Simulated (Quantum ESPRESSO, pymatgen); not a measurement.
**Which functional reproduces the cell of Ba2CoWO6?**

A determination of Ba2CoWO6 (Journal of Applied Physics 38 1459 1967; from the Crystallography Open Database) has the symmetry Fm-3m by its coordinates and, in the standard setting, a = 8.1030 Å; the temperature isn't stated. Of 1 other database entry left by a screen for date, conditions and known doubts (one for each paper, copies merged, outliers from papers on other subjects dropped), 1 agrees within 0.3 % on the edges; its volume differs by +0.2 %. The runs start from another database entry of the same phase, one of these (a = 8.1080 Å). The calculations give a static lattice, without the thermal and zero-point expansion that the measured cell holds, so a cell somewhat smaller than measured can be the better one. Measured, Ba2CoWO6 is antiferromagnetic below 14 K (arxiv:2408.08680), and the spin runs start from parallel moments. How near does each level of theory come, and at what cost?

Method: plane-wave DFT, scalar-relativistic, without spin-orbit coupling; levels PBEsol, LDA, vdW-DF-cx, PBEsol+U, rev-vdW-DF2 and PBEsol-D3(BJ), program as each step says, in Quantum ESPRESSO 7.5.

## (1) The starting structure

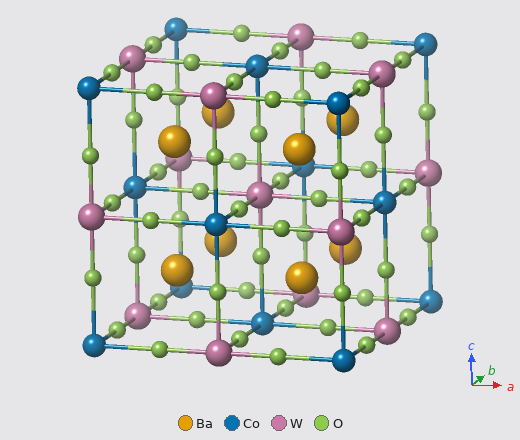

Start, viewed slightly off an axis; barium orange, cobalt blue, tungsten pink, oxygen green. This picture shows the conventional cell, with its axes. Some periodic images of atoms are drawn too.

## (2) PBEsol, the base run (Quantum ESPRESSO, GBRV 1.5 ultrasoft)

The work starts with PBEsol at the base settings of this series. The cutoff is 544 eV.

pw.in

```
&control
  calculation = 'vc-relax'
  pseudo_dir = './'
  outdir = './tmp'
  disk_io = 'none'
  tstress = .true.
  tprnfor = .true.
  forc_conv_thr = 3.89e-04
  etot_conv_thr = 1.0e-4
  nstep = 60
/
&system
  ibrav = 0
  nat = 10
  ntyp = 4
  ecutwfc = 40
  ecutrho = 240
  occupations = 'smearing'
  smearing = 'fd'
  degauss = 0.00367
  nspin = 2
  starting_magnetization(2) = 0.40
/
&electrons
  conv_thr = 5.0e-08
  mixing_beta = 0.4
  electron_maxstep = 120
/
&ions
/
&cell
  press_conv_thr = 0.15
/
ATOMIC_SPECIES
  Ba 137.327 ba_pbesol_v1.uspp.F.UPF
  Co 58.933 co_pbesol_v1.2.uspp.F.UPF
  W 183.840 w_pbesol_v1.2.uspp.F.UPF
  O 15.999 o_pbesol_v1.2.uspp.F.UPF
CELL_PARAMETERS angstrom
  0.00000000 4.05399500 4.05399500
  4.05399500 0.00000000 4.05399500
  4.05399500 4.05399500 0.00000000
ATOMIC_POSITIONS crystal
  Ba 0.25000000 0.25000000 0.25000000
  Ba 0.75000000 0.75000000 0.75000000
  Co 0.00000000 0.00000000 0.00000000
  W 0.50000000 0.50000000 0.50000000
  O 0.73750000 0.26250000 0.26250000
  O 0.26250000 0.73750000 0.26250000
  O 0.26250000 0.73750000 0.73750000
  O 0.73750000 0.26250000 0.73750000
  O 0.26250000 0.26250000 0.73750000
  O 0.73750000 0.73750000 0.26250000
K_POINTS automatic
  6 6 6 0 0 0
```

The run is started by

```sh
OMP_NUM_THREADS=1 mpirun -n 4 pw.x -nk 4 -in pw.in > pw.x.log
```

Output:

```text
Program PWSCF v.7.5 starts

     This program is part of the open-source Quantum ESPRESSO suite
     for quantum simulation of materials; please cite
         "P. Giannozzi et al., J. Phys.:Condens. Matter 21 395502 (2009);
         "P. Giannozzi et al., J. Phys.:Condens. Matter 29 465901 (2017);
         "P. Giannozzi et al., J. Chem. Phys. 152 154105 (2020);
          URL
     in publications or presentations arising from this work. More details at

     Parallel version (MPI & OpenMP), running on       4 processor cores
     Number of MPI processes:                 4
     Threads/MPI process:                     1

     MPI processes distributed on     1 nodes
     38399 MiB available memory on the printing compute node when the environment starts

     Current dimensions of program PWSCF are:
     Max number of different atomic species (ntypx) = 10
     Max number of k-points (npk) =  40000
     Max angular momentum in pseudopotentials (lmaxx) =  4
     Message from routine setup:
     using ibrav=0 with symmetry is DISCOURAGED, use correct ibrav instead

     K-points division:     npool     =       4
     Subspace diagonalization in iterative solution of the eigenvalue problem:
     a serial algorithm will be used

     G-vector sticks info
     --------------------
     sticks:   dense  smooth     PW     G-vecs:    dense   smooth      PW
     Sum        1945    1285    379                56737    30731    4909

     Using Slab Decomposition

     bravais-lattice index     =            0
     lattice parameter (alat)  =      10.8342  a.u.
     unit-cell volume          =     899.2413 (a.u.)^3
     number of atoms/cell      =           10
     number of atomic types    =            4
     number of electrons       =        87.00
     number of Kohn-Sham states=           53
     kinetic-energy cutoff     =      40.0000  Ry
     charge density cutoff     =     240.0000  Ry
     scf convergence threshold =      5.0E-08
     mixing beta               =       0.4000
     number of iterations used =            8  plain     mixing
     energy convergence thresh.=      1.0E-04
     force convergence thresh. =      3.9E-04
     press convergence thresh. =      1.5E-01
     Exchange-correlation= SLA  PW   PSX  PSC
                           (   1   4  10   8   0   0   0)
     nstep                     =           60

     celldm(1)=  10.834206  celldm(2)=   0.000000  celldm(3)=   0.000000
     celldm(4)=   0.000000  celldm(5)=   0.000000  celldm(6)=   0.000000

     crystal axes: (cart. coord. in units of alat)
               a(1) = (   0.000000   0.707107   0.707107 )
               a(2) = (   0.707107   0.000000   0.707107 )
               a(3) = (   0.707107   0.707107   0.000000 )

     reciprocal axes: (cart. coord. in units 2 pi/alat)
               b(1) = ( -0.707107  0.707107  0.707107 )
               b(2) = (  0.707107 -0.707107  0.707107 )
               b(3) = (  0.707107  0.707107 -0.707107 )

     PseudoPot. # 1 for Ba read from file:
     ./ba_pbesol_v1.uspp.F.UPF
     Pseudo is Ultrasoft + core correction, Zval = 10.0
     Generated by new atomic code, or converted to UPF format
     Using radial grid of  907 points,  7 beta functions with:
                l(1) =   0
                l(2) =   0
                l(3) =   1
                l(4) =   1
                l(5) =   2
                l(6) =   2
                l(7) =   3
     Q(r) pseudized with  6 coefficients,  rinner =    1.700   1.700   1.700
                                                       1.700   1.700   1.700
                                                       1.700

     PseudoPot. # 2 for Co read from file:
     ./co_pbesol_v1.2.uspp.F.UPF
     Pseudo is Ultrasoft + core correction, Zval = 17.0
     Generated by new atomic code, or converted to UPF format
     Using radial grid of  863 points,  6 beta functions with:
                l(1) =   0
                l(2) =   0
                l(3) =   1
[...]
Q(r) pseudized with  8 coefficients,  rinner =    1.200   1.200   1.200
                                                       1.200   1.200

     PseudoPot. # 3 for W  read from file:
     ./w_pbesol_v1.2.uspp.F.UPF
     Pseudo is Ultrasoft + core correction, Zval = 14.0
     Generated by new atomic code, or converted to UPF format
     Using radial grid of  923 points,  8 beta functions with:
[...]
Q(r) pseudized with  6 coefficients,  rinner =    1.350   1.350   1.350
                                                       1.350   1.350   1.350
                                                       1.350

     PseudoPot. # 4 for O  read from file:
     ./o_pbesol_v1.2.uspp.F.UPF
     Pseudo is Ultrasoft + core correction, Zval =  6.0
     Generated by new atomic code, or converted to UPF format
     Using radial grid of  737 points,  5 beta functions with:
[...]
Q(r) pseudized with  8 coefficients,  rinner =    0.900   0.900   0.900
                                                       0.900   0.900

     atomic species   valence    mass     pseudopotential
     Ba               10.00   137.32700     Ba( 1.00)
     Co               17.00    58.93300     Co( 1.00)
[...]
site n.     atom                  positions (alat units)
         1        Ba     tau(   1) = (   0.3501986   0.3501986   0.3501986  )
         2        Ba     tau(   2) = (   1.0505959   1.0505959   1.0505959  )
         3        Co     tau(   3) = (  -0.0000000   0.0000000   0.0000000  )
         4        W      tau(   4) = (   0.7003973   0.7003973   0.7003973  )
         5        O      tau(   5) = (   0.3622353   0.7003973   0.7003973  )
         6        O      tau(   6) = (   0.7003973   0.3622353   0.7003973  )
         7        O      tau(   7) = (   1.0385592   0.7003973   0.7003973  )
         8        O      tau(   8) = (   0.7003973   1.0385592   0.7003973  )
         9        O      tau(   9) = (   0.7003973   0.7003973   0.3622353  )
        10        O      tau(  10) = (   0.7003973   0.7003973   1.0385592  )

     number of k points=    16  Fermi-Dirac smearing, width (Ry)=  0.0037
     [... k-point list left out ...]

     Dense  grid:    55009 G-vectors     FFT dimensions: (  54,  54,  54)

     Smooth grid:    29939 G-vectors     FFT dimensions: (  45,  45,  45)

     Estimated max dynamical RAM per process >     209.84 MB

     Estimated total dynamical RAM >     758.78 MB

     Check: negative core charge=   -0.000006
     Generating pointlists ...

     Initial potential from superposition of free atoms

     starting charge      85.8720, renormalised to      87.0000

[...]
Starting wfcs are   76 randomized atomic wfcs

[...]
per-process dynamical memory:   125.5 Mb

     Self-consistent Calculation

[...]
c_bands:  1 eigenvalues not converged
[...]
total energy              =    -791.87916661 Ry
[...]
iteration # 10     ecut=    40.00 Ry     beta= 0.40
     Davidson diagonalization with overlap
     ethr =  1.34E-09,  avg # of iterations =  3.1

[...]
total cpu time spent up to now is      227.2 secs

     total energy              =    -791.87916692 Ry
     estimated scf accuracy    <       0.00000008 Ry

     total magnetization       =     3.00 Bohr mag/cell
     absolute magnetization    =     3.26 Bohr mag/cell

     iteration # 11     ecut=    40.00 Ry     beta= 0.40
     Davidson diagonalization with overlap
     ethr =  9.22E-11,  avg # of iterations =  3.4

[...]
total cpu time spent up to now is      231.4 secs

     total energy              =    -791.87916696 Ry
     estimated scf accuracy    <       0.00000006 Ry

     total magnetization       =     3.00 Bohr mag/cell
     absolute magnetization    =     3.26 Bohr mag/cell

     iteration # 12     ecut=    40.00 Ry     beta= 0.40
     Davidson diagonalization with overlap
     ethr =  6.61E-11,  avg # of iterations =  2.2

     negative rho (up, down):  1.193E-01 1.193E-01

     total cpu time spent up to now is      235.1 secs

     total energy              =    -791.87916697 Ry
     estimated scf accuracy    <          4.6E-09 Ry

     total magnetization       =     3.00 Bohr mag/cell
     absolute magnetization    =     3.26 Bohr mag/cell

     iteration # 13     ecut=    40.00 Ry     beta= 0.40
     Davidson diagonalization with overlap
     ethr =  5.29E-12,  avg # of iterations =  3.3

     negative rho (up, down):  1.193E-01 1.193E-01

     total cpu time spent up to now is      239.1 secs

     total energy              =    -791.87916697 Ry
     estimated scf accuracy    <          6.7E-10 Ry

     total magnetization       =     3.00 Bohr mag/cell
     absolute magnetization    =     3.26 Bohr mag/cell

     iteration # 14     ecut=    40.00 Ry     beta= 0.40
     Davidson diagonalization with overlap
     ethr =  7.68E-13,  avg # of iterations =  3.5

     negative rho (up, down):  1.193E-01 1.193E-01

     Magnetic moment per site  (integrated on atomic sphere of radius R)
[...]
atom   6 (R=0.139)  charge=  5.3123  magn=  0.0729
     atom   7 (R=0.139)  charge=  5.3123  magn=  0.0729
     atom   8 (R=0.139)  charge=  5.3123  magn=  0.0729
     atom   9 (R=0.139)  charge=  5.3123  magn=  0.0729
     atom  10 (R=0.139)  charge=  5.3123  magn=  0.0729

     total cpu time spent up to now is      243.3 secs

     End of self-consistent calculation
     [... eigenvalues left out ...]
     the Fermi energy is    12.6441 ev

!    total energy              =    -791.87916697 Ry
     estimated scf accuracy    <          7.6E-11 Ry
     smearing contrib. (-TS)   =      -0.00303285 Ry
     internal energy E=F+TS    =    -791.87613412 Ry

     The total energy is F=E-TS. E is the sum of the following terms:
     one-electron contribution =    -335.08754446 Ry
     hartree contribution      =     220.11492927 Ry
     xc contribution           =    -172.17981683 Ry
     ewald contribution        =    -504.72370210 Ry

     total magnetization       =     3.00 Bohr mag/cell
     absolute magnetization    =     3.26 Bohr mag/cell

     convergence has been achieved in  14 iterations

     negative rho (up, down):  1.193E-01 1.193E-01

     Forces acting on atoms (cartesian axes, Ry/au):

[...]
atom    6 type  4   force =     0.00000000   -0.00007580   -0.00000000
     atom    7 type  4   force =     0.00007580   -0.00000000    0.00000000
     atom    8 type  4   force =    -0.00000000    0.00007580    0.00000000
     atom    9 type  4   force =    -0.00000000    0.00000000   -0.00007580
     atom   10 type  4   force =     0.00000000   -0.00000000    0.00007580

     Total force =     0.000186     Total SCF correction =     0.000007

     Computing stress (Cartesian axis) and pressure

     negative rho (up, down):  1.193E-01 1.193E-01
          total   stress  (Ry/bohr**3)                   (kbar)     P=       -0.57
  -0.00000386  -0.00000000   0.00000000           -0.57       -0.00        0.00
  -0.00000000  -0.00000386   0.00000000           -0.00       -0.57        0.00
   0.00000000   0.00000000  -0.00000386            0.00        0.00       -0.57

     Message from routine punch:
     Nothing written, as per user request (disk_io='none')

     [... timings left out ...]
=------------------------------------------------------------------------------=
   JOB DONE.
=------------------------------------------------------------------------------=
```

Wall time 4.1 min (4 MPI ranks of Arm Neoverse V2, shared host); peak memory 1 GiB; 17 min of CPU time.

The steps of the relaxation:

```
step  energy less that of the first step (eV)  largest force (eV/Å)  volume (Å³)
   1                                   0.0000                0.7083       133.25
   2                                  -0.0616                0.3452       131.88
   3                                  -0.0919                0.0142       129.24
   4                                  -0.0921                0.0026       129.52
   5                                  -0.0921                0.0001       129.50
   6                                  -0.0794                0.0019       129.50
```

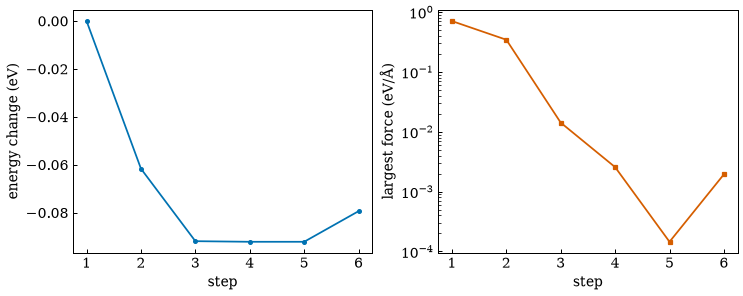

Energy and largest force along the relaxation.

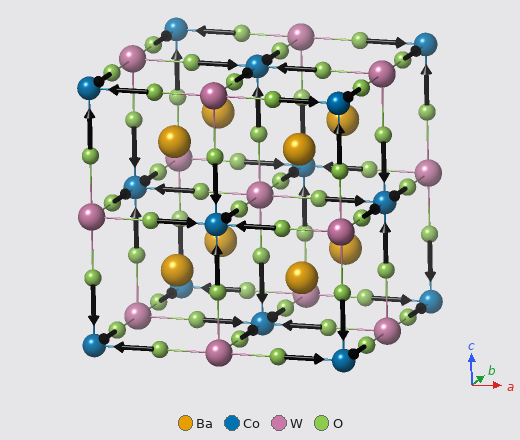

Displacements in the relaxation, exaggerated, measured against the changing cell; the longest in the cell stands for 0.03 Å. Some periodic images of atoms are drawn too.

```
conventional cell, symmetrised  before  after  change
                         a (Å)   8.108  8.031  -0.9 %
                         b (Å)   8.108  8.031  -0.9 %
                         c (Å)   8.108  8.031  -0.9 %
              volume (Å³/atom)   13.33  12.95  -2.8 %
```

The atoms that moved most (Å, as changes of fractional coordinates times the final cell):

```
atom      dx      dy      dz  length
  O6   0.000  -0.031   0.000   0.031
  O5  -0.031   0.000   0.000   0.031
  O9   0.000   0.000  -0.031   0.031
  O8   0.000   0.031   0.000   0.031
 O10   0.000   0.000   0.031   0.031
  O7   0.031   0.000   0.000   0.031
```

The relaxed structure:

```
Ba Co W O
1.0
     0.00000    4.01553    4.01553
     4.01553    0.00000    4.01553
     4.01553    4.01553    0.00000
Ba Co W O
2 1 1 6
Direct
  0.25000 0.25000 0.25000
  0.75000 0.75000 0.75000
  0.00000 0.00000 0.00000
  0.50000 0.50000 0.50000
  0.74141 0.25859 0.25859
  0.25859 0.74141 0.25859
  0.25859 0.74141 0.74141
  0.74141 0.25859 0.74141
  0.25859 0.25859 0.74141
  0.74141 0.74141 0.25859
```

Quantum ESPRESSO ends a cell relaxation with one calculation on a basis chosen anew, whose energy isn't comparable with those of the walk. The program keeps the symmetry of the start, so no distortion to lower symmetry was tested.

Conventional cell: a = 8.0311 Å (-0.89 %); volume 12.950 Å³ an atom; total moment 3.00 μB a primitive cell.

PBEsol: volume error -2.6 %. Part of it may come from the ferromagnetic order that the start imposes.

## (3) LDA

The local density approximation comes next; it usually gives cells that are too small.

Changes to pw.in since step 2:

```diff
@@ -34,6 +34,6 @@
 ATOMIC_SPECIES
-  Ba 137.327 ba_pbesol_v1.uspp.F.UPF
-  Co 58.933 co_pbesol_v1.2.uspp.F.UPF
-  W 183.840 w_pbesol_v1.2.uspp.F.UPF
-  O 15.999 o_pbesol_v1.2.uspp.F.UPF
+  Ba 137.327 ba_lda_v1.uspp.F.UPF
+  Co 58.933 co_lda_v1.2.uspp.F.UPF
+  W 183.840 w_lda_v1.2.uspp.F.UPF
+  O 15.999 o_lda_v1.2.uspp.F.UPF
 CELL_PARAMETERS angstrom
```

Output:

```text
[banner, memory and clock lines left out]
Program PWSCF v.7.5 starts

          URL

     Message from routine setup:
     using ibrav=0 with symmetry is DISCOURAGED, use correct ibrav instead

     G-vector sticks info

     bravais-lattice index     =            0
     lattice parameter (alat)  =      10.8342  a.u.
     unit-cell volume          =     899.2413 (a.u.)^3
     number of atoms/cell      =           10
[...]
Computing stress (Cartesian axis) and pressure

     negative rho (up, down):  1.200E-01 1.200E-01
          total   stress  (Ry/bohr**3)                   (kbar)     P=       -0.84
[...]
0.00000000  -0.00000570  -0.00000000            0.00       -0.84       -0.00
  -0.00000000  -0.00000000  -0.00000570           -0.00       -0.00       -0.84

     Message from routine punch:
     Nothing written, as per user request (disk_io='none')

     [... timings left out ...]
[key lines of the parts left out:]
!    total energy              =    -792.86898245 Ry
total magnetization       =     3.00 Bohr mag/cell
the Fermi energy is    12.9524 ev
convergence has been achieved in  15 iterations
```

Elapsed: 4.2 min, on 4 MPI ranks; peak memory 0.99 GiB; 17 min of CPU time.

Conventional cell: a = 7.9509 Å (-1.88 %); volume 12.566 Å³ an atom; total moment 3.00 μB a primitive cell.

LDA: volume error -5.5 %, against -2.6 % for PBEsol; the edges move by 1.00 % at most.

## (4) vdW-DF-cx

vdW-DF-cx is a nonlocal functional that holds dispersion in the density itself; it runs on the PBE potentials.

Changes to pw.in since step 3:

```diff
@@ -20,2 +20,3 @@
   degauss = 0.00367
+  input_dft = 'vdw-df-cx'
   nspin = 2
@@ -34,6 +35,6 @@
 ATOMIC_SPECIES
-  Ba 137.327 ba_lda_v1.uspp.F.UPF
-  Co 58.933 co_lda_v1.2.uspp.F.UPF
-  W 183.840 w_lda_v1.2.uspp.F.UPF
-  O 15.999 o_lda_v1.2.uspp.F.UPF
+  Ba 137.327 ba_pbe_v1.uspp.F.UPF
+  Co 58.933 co_pbe_v1.2.uspp.F.UPF
+  W 183.840 w_pbe_v1.2.uspp.F.UPF
+  O 15.999 o_pbe_v1.2.uspp.F.UPF
 CELL_PARAMETERS angstrom
```

Output:

```text
[banner, memory and clock lines left out]
Program PWSCF v.7.5 starts

          URL

     IMPORTANT: XC functional enforced from input :
     Exchange-correlation= VDW-DF-CX
                           (   1   4  27   0   1   0   0)
     Any further DFT definition will be discarded
     Please, verify this is what you really want

     Message from routine setup:
[...]
Message from routine punch:
     Nothing written, as per user request (disk_io='none')

     [... timings left out ...]
Note: The following floating-point exceptions are signalling: IEEE_UNDERFLOW_FLAG
Note: The following floating-point exceptions are signalling: IEEE_UNDERFLOW_FLAG
Note: The following floating-point exceptions are signalling: IEEE_UNDERFLOW_FLAG
Note: The following floating-point exceptions are signalling: IEEE_UNDERFLOW_FLAG
[key lines of the parts left out:]
!    total energy              =    -792.27516125 Ry
total magnetization       =     3.00 Bohr mag/cell
the Fermi energy is    12.5444 ev
convergence has been achieved in  14 iterations
```

The job ended after 4.5 min (4 MPI ranks; peak memory 1.1 GiB).

Conventional cell: a = 8.0516 Å (-0.63 %); volume 13.049 Å³ an atom; total moment 3.00 μB a primitive cell.

vdW-DF-cx: volume error -1.9 %, against -2.6 % for PBEsol; the edges move by 0.26 % at most.

[end of part 1 of 2]

[Logs are printed without paths, hosts, clocks, repeated set-up lines and the standing remarks that a program may print on its own settings, such as how far it seeks lower states.]

[Hosts, paths, dates, database ids (printed as entryN), source tags and the programs' standing remarks are cut or masked in the printed files.]

[Quantum ESPRESSO's closing line is left out.]
